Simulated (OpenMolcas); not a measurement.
**Run report: Cu³⁺, multiconfigurational calculation**

System: Cu³⁺, among 6 point charges of −2 e at 2.25 Å, octahedron (Oh), whose field is part of the energies.
Method: state-averaged SS-CASPT2, IPEA shift 0.25, imaginary shift 0.1 hartree, closed shells 3s 3p correlated, active space 8 electrons in the shell 3d, basis ANO-RCC-VDZP, DKH2 scalar Hamiltonian, spin-orbit coupling by RASSI with atomic mean-field integrals (OpenMolcas).

**The input**
```
&GATEWAY
Coord
1

Cu 0.0 0.0 0.0
Basis=ANO-RCC-VDZP
Group=XYZ
NoMove
AngMom=0.0 0.0 0.0
AMFI
XField
3 Angstrom 0
2.250000 0.000000 0.000000 -2.000000
0.000000 2.250000 0.000000 -2.000000
0.000000 0.000000 2.250000 -2.000000
&SEWARD
&RASSCF
FileOrb=start.orb
Symmetry=1
Spin=3
nActEl=8 0 0
Inactive=3 6
Ras2=5 0
CIRoot=10 10 1
SDav=10
CIMx=300
Iter=120 100
PrWF=0.3
OrbListing=Nothing
MaxOrb=0
>>> COPY $Project.JobIph JOB001
&RASSCF
FileOrb=start.orb
Symmetry=1
Spin=1
nActEl=8 0 0
Inactive=3 6
Ras2=5 0
CIRoot=15 15 1
SDav=15
CIMx=300
Iter=120 100
PrWF=0.3
OrbListing=Nothing
MaxOrb=0
>>> COPY $Project.JobIph JOB002
&RASSI
NrOfJobIphs=2 10 15
1 2 3 4 5 6 7 8 9 10
1 2 3 4 5 6 7 8 9 10 11 12 13 14 15
IphNames
JOB001
JOB002
EJob
SpinOrbit
DIPRint=1.0
SOCoupling=1000.0
Subsets=2
Property=9
'ANGMOM' 1 'ANGMOM' 2 'ANGMOM' 3 'MLTPL  1' 1 'MLTPL  1' 2 'MLTPL  1' 3
'AMFI' 1 'AMFI' 2 'AMFI' 3
SOProperty=3
'ANGMOM' 1 'ANGMOM' 2 'ANGMOM' 3
>>> COPY JOB001 $Project.JobIph
&CASPT2
Multistate=10 1 2 3 4 5 6 7 8 9 10
NoMult
Frozen=2 3
IPEA=0.25
Imaginary=0.1
MaxIter=60
WThr=0.0 0.3 0.05
PrWF=0.5
NoMix
>>> COPY JOB002 $Project.JobIph
&CASPT2
Multistate=15 1 2 3 4 5 6 7 8 9 10 11 12 13 14 15
NoMult
Frozen=2 3
IPEA=0.25
Imaginary=0.1
MaxIter=60
WThr=0.0 0.3 0.05
PrWF=0.5
NoMix
```

The file start.orb holds starting orbitals from an earlier step. A driver script formed the levels outside the program, from RASSI's spin-orbit matrix and the CASPT2 energies (for multi-state variants, the effective Hamiltonian), averaged over the components of each term or state. The log and the time are those of the CASPT2 step.

Launched with:
```bash
OMP_NUM_THREADS=1 MOLCAS_MEM=1689 MOLCAS_PROJECT=a pymolcas a.inp > a.log  # once for each step of the input, in one work folder
```

**Log (extracts)**
```
--- CASPT2 ---
Orbital specifications:
      -----------------------

      Symmetry species                           1   2
                                                ag  au
      Frozen orbitals                            2   3
      Inactive orbitals                          1   3
      Active orbitals                            5   0
      Secondary orbitals                         7  13
      Deleted orbitals                           0   0
      Number of basis functions                 15  19
Type of calculation                        SS-CASPT2
      Fock operator                              state-specific
      IPEA shift                                 0.25
      Real shift                                 0.00
      Imaginary shift                            0.10
      The input orbitals will be transformed to quasi-canonical
Reference energy:       -1659.3876417217
      E2 (Non-variational):      -0.4154108325
      Shift correction:          -0.0000765304
      E2 (Variational):          -0.4154873630
      Total energy:           -1659.8031290847
      Residual norm:              0.0000009492
      Reference weight:           0.95058
      Contributions to the CASPT2 correlation energy
      Active & Virtual Only:         -0.2011556141
      One Inactive Excited:          -0.1651869235
      Two Inactive Excited:          -0.0490682950
Reference energy:       -1659.3802304008
      E2 (Non-variational):      -0.4141650220
      Shift correction:          -0.0000759507
      E2 (Variational):          -0.4142409727
      Total energy:           -1659.7944713735
      Residual norm:              0.0000000370
      Reference weight:           0.95084
      Contributions to the CASPT2 correlation energy
      Active & Virtual Only:         -0.2002461260
      One Inactive Excited:          -0.1648627476
      Two Inactive Excited:          -0.0490561485
::    CASPT2 Root  1     Total energy:  -1659.80312908
::    CASPT2 Root  2     Total energy:  -1659.79447137
::    CASPT2 Root  3     Total energy:  -1659.79518380
::    CASPT2 Root  4     Total energy:  -1659.79518039
::    CASPT2 Root  5     Total energy:  -1659.78928086
::    CASPT2 Root  6     Total energy:  -1659.78878683
::    CASPT2 Root  7     Total energy:  -1659.78797637
::    CASPT2 Root  8     Total energy:  -1659.70711891
::    CASPT2 Root  9     Total energy:  -1659.70706374
::    CASPT2 Root 10     Total energy:  -1659.70711576
--- CASPT2 ---
Orbital specifications:
      -----------------------

      Symmetry species                           1   2
                                                ag  au
      Frozen orbitals                            2   3
      Inactive orbitals                          1   3
      Active orbitals                            5   0
      Secondary orbitals                         7  13
      Deleted orbitals                           0   0
      Number of basis functions                 15  19
Type of calculation                        SS-CASPT2
      Fock operator                              state-specific
      IPEA shift                                 0.25
      Real shift                                 0.00
      Imaginary shift                            0.10
      The input orbitals will be transformed to quasi-canonical
Reference energy:       -1659.2990063977
      E2 (Non-variational):      -0.4317604562
      Shift correction:          -0.0000827774
      E2 (Variational):          -0.4318432336
      Total energy:           -1659.7308496313
      Residual norm:              0.0000000301
      Reference weight:           0.94761
      Contributions to the CASPT2 correlation energy
      Active & Virtual Only:         -0.2072926653
      One Inactive Excited:          -0.1673477403
      Two Inactive Excited:          -0.0571200506
Reference energy:       -1659.2990063977
      E2 (Non-variational):      -0.4317946788
      Shift correction:          -0.0000828070
      E2 (Variational):          -0.4318774858
      Total energy:           -1659.7308838835
      Residual norm:              0.0000000310
      Reference weight:           0.94761
      Contributions to the CASPT2 correlation energy
      Active & Virtual Only:         -0.2073203827
      One Inactive Excited:          -0.1673542974
      Two Inactive Excited:          -0.0571199987
::    CASPT2 Root  1     Total energy:  -1659.73084963
::    CASPT2 Root  2     Total energy:  -1659.73088388
::    CASPT2 Root  3     Total energy:  -1659.72607938
::    CASPT2 Root  4     Total energy:  -1659.72591127
::    CASPT2 Root  5     Total energy:  -1659.72607017
::    CASPT2 Root  6     Total energy:  -1659.67941874
::    CASPT2 Root  7     Total energy:  -1659.67349748
::    CASPT2 Root  8     Total energy:  -1659.67339431
::    CASPT2 Root  9     Total energy:  -1659.67349701
::    CASPT2 Root 10     Total energy:  -1659.67446695
::    CASPT2 Root 11     Total energy:  -1659.67443397
::    CASPT2 Root 12     Total energy:  -1659.67207539
::    CASPT2 Root 13     Total energy:  -1659.67207775
::    CASPT2 Root 14     Total energy:  -1659.67251378
::    CASPT2 Root 15     Total energy:  -1659.51853181
```

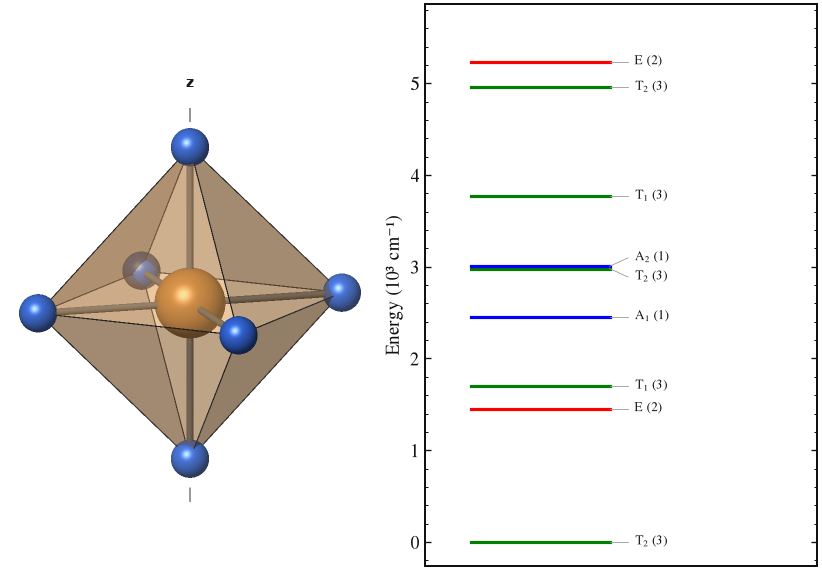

*Cu³⁺ (3d⁸) among 6 point charges of −2 e at 2.25 Å, arranged as: octahedron (Oh), with its levels. Labels give the representation in O, Td, D4 or D3 as the site allows (double group for half-integer spin) where it could be assigned and, in brackets, the degeneracy; spin-free states, where drawn, share the zero of the spin-orbit levels.*

The ground level is T₂, 3-fold degenerate, 100 % from states of spin multiplicity 3. The next level lies at 1,450 cm⁻¹ (E).

**Key numbers**

- outcome: converged; degenerate states are split by up to 286 cm⁻¹
- energy of the lowest spin-free term: −1659.80313 hartree
- energy of the lowest spin-orbit level: −1659.80649 hartree
- CASPT2 correlation energy: −0.4155 hartree
- largest spread among components of a term: 286.3 cm⁻¹
- lowest reference weight: 0.943
- hardware: 1 thread of Arm Neoverse V1, 24 GiB of memory available, shared host
- wall time: 1.8 s
- peak memory: 0.35 GiB

**Notes**

The components of ³T1, which symmetry makes degenerate, are split by 286 cm⁻¹ in CASPT2, and those of 2 more by over 50 cm⁻¹. This is an artefact; the levels of such states rest on averages and are uncertain by about as much. Limits: point charges lack covalency, field too small at true ligand charges.
